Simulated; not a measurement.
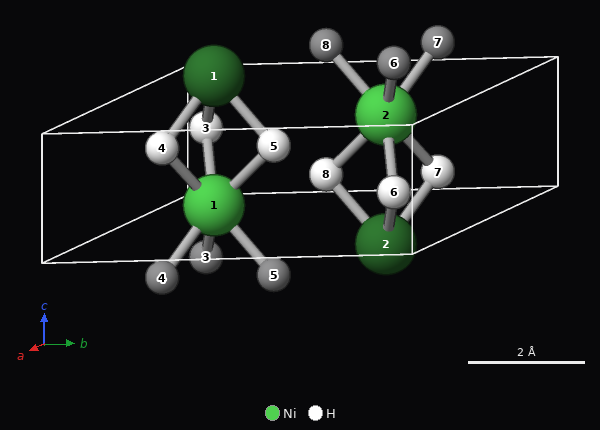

**Figure 1.** The starting structure (ball-and-stick view of the cell of the calculation, seen slightly off an axis; neighbours outside the cell are drawn fainter; atoms are numbered from 1 in the order of the input).

## Geometry relaxation of NiH3 (part 1 of 3)

The run: geometry relaxation of NiH3 (P6₃/mmc, 8 atoms in the cell). Method and program: DFT, PBEsol, plane waves, PAW, no spin polarisation.

The structure derives from a Materials Project entry. Figures and captions count atoms from 1; the log counts them from 0 in places.

The input
```yaml
crystal:
  lattice:
    - [6.4679926676, 0.0, 0.0]
    - [-3.2339963338, 5.6014459616, 0.0]
    - [0.0, 0.0, 2.287844797]
  atoms:
    - { symbol: Ni, position: [0.6666666667, 0.3333333333, 0.25] }
    - { symbol: Ni, position: [0.3333333333, 0.6666666667, 0.75] }
    - { symbol: H, position: [0.4655857234, 0.2327928617, 0.75] }
    - { symbol: H, position: [0.7672071383, 0.2327928617, 0.75] }
    - { symbol: H, position: [0.7672071383, 0.5344142766, 0.75] }
    - { symbol: H, position: [0.5344142766, 0.7672071383, 0.25] }
    - { symbol: H, position: [0.2327928617, 0.7672071383, 0.25] }
    - { symbol: H, position: [0.2327928617, 0.4655857234, 0.25] }
kpoints:
  mp_grid: { grid: [6, 6, 16] }
hamiltonian:
  xc: pbesol
scf:
  occupations: { method: fermi_dirac, width: 0.1 }
  initial_density: { chi_scale: 0.0 }
output:
  forces: true
  eigenvalues: true
  stress: true
relax:
  adjacent_minimum: "off"
  f_tol: 0.01
  max_steps: 80
  cell: { stress_tol: 0.05 }
```

Run as:
```bash
dft run input.yaml --threads 1 --pin off --max-ram 2560MiB --backend cpu --events-out ev --progress --plain --runs-dir out
```

Log
```
Engine: dft, x86_64-unknown-linux-gnu
Pseudopotentials: kind: paw
Pseudopotential: Ni, paw, valence charge 18, recommended cutoff 420 eV (normal), Ni.paw
Pseudopotential: H, paw, valence charge 1, recommended cutoff 420 eV (normal), H.paw
Functional definition: PBEsol
  exchange = pbesol_x
  correlation = pbesol_c
Crystal: 8 atoms, lattice volume = 82.889 Å³
Basis set: ecut = 420 eV, 1627 PW (Γ), exchange–correlation on 90×90×32 points (8 copies of the dense FFT grid, shifted against one another)
Bands: 29, of which v1, the nominal top of the filled ones, is band 21 counted from 1 (20 counted from 0)
Symmetry: 24 space group operations
Space group: P63/mmc (ITA 194), of the structure as read, at distance tolerance 4.4e-5 Å
k-points: 63 of 576
Non-local potential: Ni, projectors of the file, l = 0: 3, l = 1: 2, l = 2: 3, l = 3: 1
Non-local potential: H, projectors of the file, l = 0: 2, l = 1: 1
PAW form: soft (Blöchl's): semilocal exchange-correlation on the pseudo side does not see the compensation charge
PAW frozen core: Ni, regenerated for the run's functional, and the local potential with it (the file was generated under x = pbe(κ = 0.804, μ = 0.2195149727645171), c = pbe(β = 0.06672455060314922))
PAW one-centre angular grid: Ni, 590 points (default); XC on 64 Gauss nodes
PAW one-centre angular grid: H, 110 points (default); XC on 64 Gauss nodes
Initial density: superposition of atomic densities (chi_scale 0, normalization cell)
Initial wavefunctions: pseudopotential atomic-orbital guess
Functional: x = pbesol(κ = 0.804, μ = 0.12345679012345678), c = pbesol(β = 0.046)
SCF iter   1: F=—  HF=-11703.455994 eV  |F-HF|=—  |Δ(HF+E_count)|=         —  Δρ=6.94e-2  dr2=4.80e0  ethr=3.10e-3  ⟨swp⟩=6.0  Hψ=8237  notcnv=0  defer=16
preconditioner: auto → LDOS  [metal: Δε(μ)=0.038 eV  Ē_g=10.116 eV  σ=0.100 eV  W_gap=0.09  n_scr=18 (ndim 8)  ℏωp=20.8 eV  f_vac=0.193  D(μ)=1.45/eV (n_scr^D=6)  β→1.0]
SCF iter   2: F=—  HF=-11701.973169 eV  |F-HF|=—  |Δ(HF+E_count)|=    1.48e0  Δρ=2.80e-2  dr2=4.41e-1  ethr=3.10e-3  ⟨swp⟩=3.0  Hψ=3850  notcnv=0  defer=119
SCF iter   3: F=—  HF=-11702.024081 eV  |F-HF|=—  |Δ(HF+E_count)|=   5.09e-2  Δρ=2.95e-2  dr2=4.34e-1  ethr=1.05e-3  ⟨swp⟩=3.2  Hψ=3281  notcnv=0  defer=119
SCF iter   4: F=—  HF=-11701.958324 eV  |F-HF|=—  |Δ(HF+E_count)|=   6.58e-2  Δρ=4.81e-3  dr2=1.56e-2  ethr=1.03e-3  ⟨swp⟩=2.9  Hψ=3135  notcnv=0  defer=112
SCF iter   5: F=—  HF=-11701.956482 eV  |F-HF|=—  |Δ(HF+E_count)|=   1.84e-3  Δρ=1.28e-3  dr2=1.06e-3  ethr=3.73e-5  ⟨swp⟩=1.8  Hψ=1958  notcnv=0  defer=112
SCF iter   6: F=—  HF=-11701.956367 eV  |F-HF|=—  |Δ(HF+E_count)|=   1.15e-4  Δρ=6.33e-5  dr2=2.13e-6  ethr=2.53e-6  ⟨swp⟩=2.4  Hψ=2369  notcnv=0  defer=112
SCF iter   7: F=—  HF=-11701.956363 eV  |F-HF|=—  |Δ(HF+E_count)|=   4.43e-6  Δρ=4.62e-5  dr2=1.13e-6  ethr=5.07e-9  ⟨swp⟩=2.2  Hψ=3098  notcnv=0  defer=112
SCF iter   8: F=-11701.956362 eV  HF=-11701.956362 eV  |F-HF|=2.97e-9  |Δ(HF+E_count)|=   7.27e-8  Δρ=3.18e-6  dr2=6.10e-9  ethr=2.38e-10  ⟨swp⟩=9.5  Hψ=9148  notcnv=0
SCF 1 converged in 8 iterations: F = -11701.956362 eV  dr2 = 6.10e-9
  greatest PAW one-centre occupation: 1.001 electrons in one spin orbital (limit 2), on the Ni atom at site 1 (counted from 0), in its partial waves of l = 1
relax step   1: F+E_penalty+E_count = -11701.95636244 eV  Δ(F+E_penalty+E_count) = +0.000e0 eV  max|allowed force component| = 2.519e-2 eV/Å  Δτ_max = 0.0000 Å  P = -1.849 GPa  Ω = 82.889 Å³  (8 SCF iters, dr2 threshold 1.00e-7 eV, accepted)
Crystal: 8 atoms, lattice volume = 78.164 Å³
Basis set: ecut = 420 eV, 1531 PW (Γ), exchange–correlation on 90×90×32 points (8 copies of the dense FFT grid, shifted against one another)
Initial density: handed on by an earlier stage of this run
Initial wavefunctions: those handed on with the density
iter 1 solved again at ethr=2.57e-5 eV; its pass at ethr=3.10e-3 eV (dr2=1.08e-2 eV) is discarded
SCF iter   1: F=—  HF=-11701.994203 eV  |F-HF|=—  |Δ(HF+E_count)|=         —  Δρ=4.28e-3  dr2=1.11e-2  ethr=2.57e-5  ⟨swp⟩=1.9  Hψ=10087  notcnv=0
preconditioner: auto → LDOS  [metal: Δε(μ)=0.100 eV  Ē_g=9.412 eV  σ=0.100 eV  W_gap=0.24  n_scr=18 (ndim 8)  ℏωp=21.4 eV  f_vac=0.231  D(μ)=1.63/eV (n_scr^D=6)  β→1.0]
SCF iter   2: F=—  HF=-11701.993404 eV  |F-HF|=—  |Δ(HF+E_count)|=   7.99e-4  Δρ=2.52e-3  dr2=2.86e-3  ethr=2.57e-5  ⟨swp⟩=2.0  Hψ=2759  notcnv=0
SCF iter   3: F=—  HF=-11701.993935 eV  |F-HF|=—  |Δ(HF+E_count)|=   5.31e-4  Δρ=3.40e-3  dr2=5.15e-3  ethr=6.80e-6  ⟨swp⟩=2.0  Hψ=3318  notcnv=0
SCF iter   4: F=—  HF=-11701.993081 eV  |F-HF|=—  |Δ(HF+E_count)|=   8.54e-4  Δρ=1.74e-4  dr2=1.44e-5  ethr=6.80e-6  ⟨swp⟩=2.1  Hψ=2607  notcnv=0
SCF iter   5: F=—  HF=-11701.993084 eV  |F-HF|=—  |Δ(HF+E_count)|=   2.59e-6  Δρ=7.79e-5  dr2=2.69e-6  ethr=3.43e-8  ⟨swp⟩=2.4  Hψ=2657  notcnv=0
SCF iter   6: F=-11701.993083 eV  HF=-11701.993083 eV  |F-HF|=8.87e-9  |Δ(HF+E_count)|=   3.17e-7  Δρ=3.91e-6  dr2=5.61e-9  ethr=1.90e-9  ⟨swp⟩=5.8  Hψ=8253  notcnv=0
SCF 2 converged in 6 iterations: F = -11701.993083 eV  dr2 = 5.61e-9
relax step   2: F+E_penalty+E_count = -11701.99308347 eV  Δ(F+E_penalty+E_count) = -3.672e-2 eV  max|allowed force component| = 1.068e-2 eV/Å  Δτ_max = 0.0328 Å  P = -0.985 GPa  Ω = 78.164 Å³  energy of the carried Pulay correction = +4.581e-3 eV  (6 SCF iters, dr2 threshold 8.00e-7 eV, accepted)
Crystal: 8 atoms, lattice volume = 70.075 Å³
Basis set: ecut = 420 eV, 1363 PW (Γ), exchange–correlation on 90×90×32 points (8 copies of the dense FFT grid, shifted against one another)
iter 1 solved again at ethr=7.19e-5 eV; its pass at ethr=3.10e-3 eV (dr2=3.02e-2 eV) is discarded
SCF iter   1: F=—  HF=-11702.047006 eV  |F-HF|=—  |Δ(HF+E_count)|=         —  Δρ=7.42e-3  dr2=2.99e-2  ethr=7.19e-5  ⟨swp⟩=2.1  Hψ=12008  notcnv=0
preconditioner: auto → LDOS  [metal: Δε(μ)=0.024 eV  Ē_g=9.695 eV  σ=0.100 eV  W_gap=0.06  n_scr=18 (ndim 8)  ℏωp=22.6 eV  f_vac=0.192  D(μ)=1.66/eV (n_scr^D=6)  β→1.0]
SCF iter   2: F=—  HF=-11702.044727 eV  |F-HF|=—  |Δ(HF+E_count)|=   2.28e-3  Δρ=3.27e-3  dr2=4.81e-3  ethr=7.12e-5  ⟨swp⟩=2.0  Hψ=2713  notcnv=0
SCF iter   3: F=—  HF=-11702.045640 eV  |F-HF|=—  |Δ(HF+E_count)|=   9.13e-4  Δρ=4.33e-3  dr2=7.28e-3  ethr=1.14e-5  ⟨swp⟩=2.2  Hψ=3479  notcnv=0
SCF iter   4: F=—  HF=-11702.044411 eV  |F-HF|=—  |Δ(HF+E_count)|=   1.23e-3  Δρ=5.94e-4  dr2=1.60e-4  ethr=1.14e-5  ⟨swp⟩=2.3  Hψ=2923  notcnv=0
SCF iter   5: F=—  HF=-11702.044411 eV  |F-HF|=—  |Δ(HF+E_count)|=   1.91e-7  Δρ=1.48e-4  dr2=8.89e-6  ethr=3.82e-7  ⟨swp⟩=1.8  Hψ=2394  notcnv=0
SCF iter   6: F=-11702.044411 eV  HF=-11702.044411 eV  |F-HF|=3.06e-7  |Δ(HF+E_count)|=   4.47e-7  Δρ=3.28e-5  dr2=4.84e-7  ethr=1.90e-9  ⟨swp⟩=5.6  Hψ=10393  notcnv=0
SCF 3 converged in 6 iterations: F = -11702.044411 eV  dr2 = 4.84e-7
relax step   3: F+E_penalty+E_count = -11702.04441052 eV  Δ(F+E_penalty+E_count) = -5.133e-2 eV  max|allowed force component| = 7.425e-2 eV/Å  Δτ_max = 0.0575 Å  P = +0.645 GPa  Ω = 70.075 Å³  energy of the carried Pulay correction = +1.308e-2 eV  (6 SCF iters, dr2 threshold 8.00e-7 eV, accepted)
Crystal: 8 atoms, lattice volume = 62.931 Å³
Basis set: ecut = 420 eV, 1219 PW (Γ), exchange–correlation on 90×90×32 points (8 copies of the dense FFT grid, shifted against one another)
iter 1 solved again at ethr=5.47e-5 eV; its pass at ethr=3.10e-3 eV (dr2=2.30e-2 eV) is discarded
SCF iter   1: F=—  HF=-11702.092005 eV  |F-HF|=—  |Δ(HF+E_count)|=         —  Δρ=7.76e-3  dr2=2.27e-2  ethr=5.47e-5  ⟨swp⟩=2.0  Hψ=13317  notcnv=0
preconditioner: auto → LDOS  [metal: Δε(μ)=0.057 eV  Ē_g=9.964 eV  σ=0.100 eV  W_gap=0.14  n_scr=12 (ndim 8)  ℏωp=23.9 eV  f_vac=0.152  D(μ)=1.70/eV (n_scr^D=6)  β→1.0]
SCF iter   2: F=—  HF=-11702.092636 eV  |F-HF|=—  |Δ(HF+E_count)|=   6.31e-4  Δρ=1.75e-3  dr2=1.93e-3  ethr=5.41e-5  ⟨swp⟩=1.8  Hψ=2234  notcnv=0
SCF iter   3: F=—  HF=-11702.092854 eV  |F-HF|=—  |Δ(HF+E_count)|=   2.18e-4  Δρ=9.62e-4  dr2=2.89e-4  ethr=4.59e-6  ⟨swp⟩=2.0  Hψ=2737  notcnv=0
SCF iter   4: F=—  HF=-11702.092845 eV  |F-HF|=—  |Δ(HF+E_count)|=   8.80e-6  Δρ=7.16e-4  dr2=1.84e-4  ethr=6.87e-7  ⟨swp⟩=2.0  Hψ=3127  notcnv=0
SCF iter   5: F=—  HF=-11702.092819 eV  |F-HF|=—  |Δ(HF+E_count)|=   2.54e-5  Δρ=2.54e-4  dr2=2.32e-5  ethr=4.38e-7  ⟨swp⟩=1.2  Hψ=1920  notcnv=0
SCF iter   6: F=-11702.092816 eV  HF=-11702.092817 eV  |F-HF|=4.99e-7  |Δ(HF+E_count)|=   2.92e-6  Δρ=3.01e-5  dr2=3.81e-7  ethr=1.90e-9  ⟨swp⟩=6.8  Hψ=11610  notcnv=0
SCF 4 converged in 6 iterations: F = -11702.092816 eV  dr2 = 3.81e-7
relax step   4: F+E_penalty+E_count = -11702.09281601 eV  Δ(F+E_penalty+E_count) = -4.841e-2 eV  max|allowed force component| = 8.902e-2 eV/Å  Δτ_max = 0.0677 Å  P = +1.373 GPa  Ω = 62.931 Å³  energy of the carried Pulay correction = +2.138e-2 eV  (6 SCF iters, dr2 threshold 8.00e-7 eV, accepted)
Crystal: 8 atoms, lattice volume = 56.583 Å³
Basis set: ecut = 420 eV, 1105 PW (Γ), exchange–correlation on 90×90×32 points (8 copies of the dense FFT grid, shifted against one another)
iter 1 solved again at ethr=5.02e-5 eV; its pass at ethr=3.10e-3 eV (dr2=2.11e-2 eV) is discarded
SCF iter   1: F=—  HF=-11702.128435 eV  |F-HF|=—  |Δ(HF+E_count)|=         —  Δρ=8.49e-3  dr2=2.18e-2  ethr=5.02e-5  ⟨swp⟩=1.9  Hψ=13819  notcnv=0
preconditioner: auto → LDOS  [metal: Δε(μ)=0.038 eV  Ē_g=10.181 eV  σ=0.100 eV  W_gap=0.10  n_scr=12 (ndim 8)  ℏωp=25.2 eV  f_vac=0.120  D(μ)=1.55/eV (n_scr^D=6)  β→1.0]
SCF iter   2: F=—  HF=-11702.130366 eV  |F-HF|=—  |Δ(HF+E_count)|=   1.93e-3  Δρ=2.10e-3  dr2=1.76e-3  ethr=5.02e-5  ⟨swp⟩=2.7  Hψ=3021  notcnv=0
SCF iter   3: F=—  HF=-11702.130988 eV  |F-HF|=—  |Δ(HF+E_count)|=   6.22e-4  Δρ=3.86e-3  dr2=4.87e-3  ethr=4.20e-6  ⟨swp⟩=3.1  Hψ=4146  notcnv=0
SCF iter   4: F=—  HF=-11702.130179 eV  |F-HF|=—  |Δ(HF+E_count)|=   8.09e-4  Δρ=5.88e-4  dr2=9.89e-5  ethr=4.20e-6  ⟨swp⟩=3.2  Hψ=4141  notcnv=0
SCF iter   5: F=—  HF=-11702.130158 eV  |F-HF|=—  |Δ(HF+E_count)|=   2.11e-5  Δρ=1.20e-4  dr2=5.29e-6  ethr=2.36e-7  ⟨swp⟩=2.3  Hψ=2901  notcnv=0
SCF iter   6: F=-11702.130157 eV  HF=-11702.130158 eV  |F-HF|=7.42e-7  |Δ(HF+E_count)|=   3.70e-7  Δρ=4.47e-5  dr2=6.61e-7  ethr=1.90e-9  ⟨swp⟩=9.2  Hψ=11548  notcnv=0
SCF 5 converged in 6 iterations: F = -11702.130157 eV  dr2 = 6.61e-7
relax step   5: F+E_penalty+E_count = -11702.13015710 eV  Δ(F+E_penalty+E_count) = -3.734e-2 eV  max|allowed force component| = 6.148e-2 eV/Å  Δτ_max = 0.0761 Å  P = +1.633 GPa  Ω = 56.583 Å³  energy of the carried Pulay correction = +2.947e-2 eV  (6 SCF iters, dr2 threshold 8.00e-7 eV, accepted)
Crystal: 8 atoms, lattice volume = 57.366 Å³
iter 1 solved again at ethr=1.59e-5 eV; its pass at ethr=3.10e-3 eV (dr2=6.67e-3 eV) is discarded
SCF iter   1: F=—  HF=-11702.126443 eV  |F-HF|=—  |Δ(HF+E_count)|=         —  Δρ=4.47e-3  dr2=8.03e-3  ethr=1.59e-5  ⟨swp⟩=2.8  Hψ=12727  notcnv=0
preconditioner: auto → LDOS  [metal: Δε(μ)=0.025 eV  Ē_g=9.953 eV  σ=0.100 eV  W_gap=0.06  n_scr=12 (ndim 8)  ℏωp=25.0 eV  f_vac=0.128  D(μ)=1.59/eV (n_scr^D=6)  β→1.0]
SCF iter   2: F=—  HF=-11702.124386 eV  |F-HF|=—  |Δ(HF+E_count)|=   2.06e-3  Δρ=3.37e-3  dr2=3.29e-3  ethr=1.59e-5  ⟨swp⟩=3.2  Hψ=4015  notcnv=0
SCF iter   3: F=—  HF=-11702.124040 eV  |F-HF|=—  |Δ(HF+E_count)|=   3.46e-4  Δρ=2.40e-3  dr2=1.91e-3  ethr=7.84e-6  ⟨swp⟩=3.3  Hψ=4410  notcnv=0
SCF iter   4: F=—  HF=-11702.123758 eV  |F-HF|=—  |Δ(HF+E_count)|=   2.81e-4  Δρ=1.02e-3  dr2=3.22e-4  ethr=4.54e-6  ⟨swp⟩=1.0  Hψ=1871  notcnv=0
SCF iter   5: F=—  HF=-11702.123711 eV  |F-HF|=—  |Δ(HF+E_count)|=   4.70e-5  Δρ=7.00e-5  dr2=1.73e-6  ethr=7.67e-7  ⟨swp⟩=2.2  Hψ=3131  notcnv=0
SCF iter   6: F=—  HF=-11702.123711 eV  |F-HF|=—  |Δ(HF+E_count)|=   7.60e-7  Δρ=1.01e-4  dr2=3.46e-6  ethr=1.90e-9  ⟨swp⟩=9.4  Hψ=11905  notcnv=0
SCF iter   7: F=—  HF=-11702.123710 eV  |F-HF|=—  |Δ(HF+E_count)|=   2.81e-7  Δρ=5.31e-5  dr2=9.06e-7  ethr=4.13e-9  ⟨swp⟩=1.0  Hψ=1827  notcnv=0
SCF iter   8: F=-11702.123710 eV  HF=-11702.123710 eV  |F-HF|=1.53e-8  |Δ(HF+E_count)|=   6.69e-8  Δρ=9.69e-6  dr2=3.14e-8  ethr=1.90e-9  ⟨swp⟩=5.7  Hψ=8202  notcnv=0
SCF 6 converged in 8 iterations: F = -11702.123710 eV  dr2 = 3.14e-8
relax step   6: F+E_penalty+E_count = -11702.12371018 eV  Δ(F+E_penalty+E_count) = +6.447e-3 eV  max|allowed force component| = 1.483e-1 eV/Å  Δτ_max = 0.0187 Å  P = -2.667 GPa  Ω = 57.366 Å³  energy of the carried Pulay correction = +2.843e-2 eV  (8 SCF iters, dr2 threshold 8.00e-7 eV, rejected (line search))
Crystal: 8 atoms, lattice volume = 56.079 Å³
Basis set: ecut = 420 eV, 1081 PW (Γ), exchange–correlation on 90×90×32 points (8 copies of the dense FFT grid, shifted against one another)
iter 1 solved again at ethr=7.66e-6 eV; its pass at ethr=3.10e-3 eV (dr2=3.22e-3 eV) is discarded
```

Cost: the run behind this (8 atoms in its input) took 47 s of wall time on one thread of Intel Xeon 6975P-C (Granite Rapids), with a peak memory of 0.46 GiB. The host was shared with other jobs. The program was a development build.
